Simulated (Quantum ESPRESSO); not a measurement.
# Resistivity of Ca from phonon scattering

Ca, cubic, space group Fm3̄m (No. 225); a = 5.337 Å. Computed with LDA in Quantum ESPRESSO: phonons by linear response on 4 × 4 × 4 wavevectors and couplings interpolated to a 40 × 40 × 40 mesh.

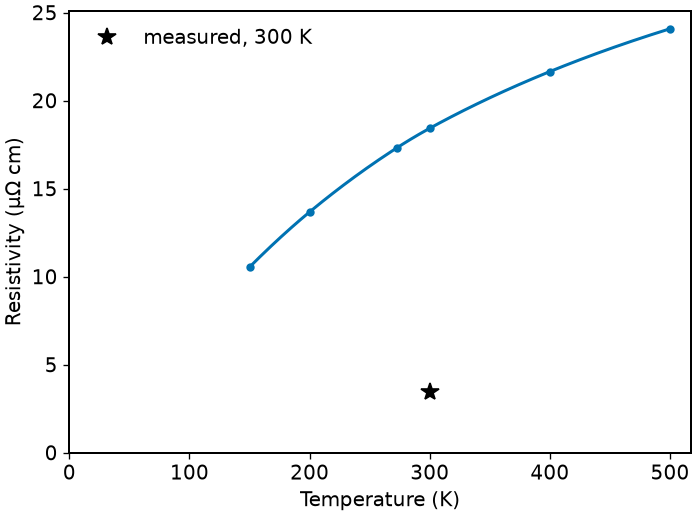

At 300 K scattering by phonons gives 18.4 μΩ cm. The measured resistivity of Ca is 3.45 μΩ cm, so the calculation is 434 % too high. Impurities, defects and surfaces, which add to the resistivity of a real sample, are left out.

Wall times in the study that this comes from, which may hold more runs than are used here (LDA, Ca, 1 atom, cutoff 979.6 eV), all on 8 MPI ranks of Arm Neoverse N1, shared host:

| program | run | k-mesh | q-mesh | fine q-mesh | dense mesh | wall time |
| --- | --- | --- | --- | --- | --- | --- |
| Quantum ESPRESSO's pw.x | SCF | 12×12×12 | – | – | – | 8.4 s |
| Quantum ESPRESSO's ph.x | phonons by linear response | 12×12×12 | 4×4×4 | – | – | 29 min |
| Quantum ESPRESSO's epw.x | resistivity from the Boltzmann equation | 8×8×8 | 4×4×4 | 20×20×20 | 40×40×40 | 28 min |

Each time is that of one step. Some steps read the files of earlier runs, which need not all be listed here.

[This study's Quantum ESPRESSO runs used version 7.5.]
